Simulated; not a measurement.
# Ba₇Ga₄P₉ seen along its three axes

Ba₇Ga₄P₉ in the orthorhombic space group Pmmn, a = 9.900 Å, b = 16.624 Å and c = 6.743 Å. This is the relaxed structure, by r²SCAN.

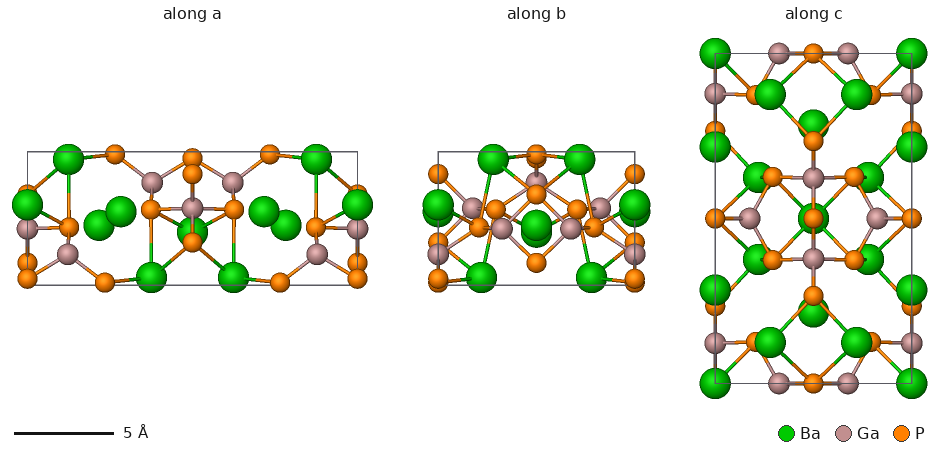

All three outlines are rectangles: b and c (16.62 by 6.74 Å) down a, a and c (9.90 by 6.74 Å) down b and a and b (9.90 by 16.62 Å) down c.

Atoms that lie behind one another merge in such a view: the 58 balls drawn show at 35 places down a, 33 places down b and 49 places down c.

The structure is taken as given: this run doesn't tell whether it is the form that the compound takes at room conditions.

Run time: 14 min on 4 threads of Arm Neoverse V1, shared host (cell relaxation, r2SCAN, Ba7Ga4P9, 40 atoms, k-mesh 3×2×4, cutoff 500 eV).
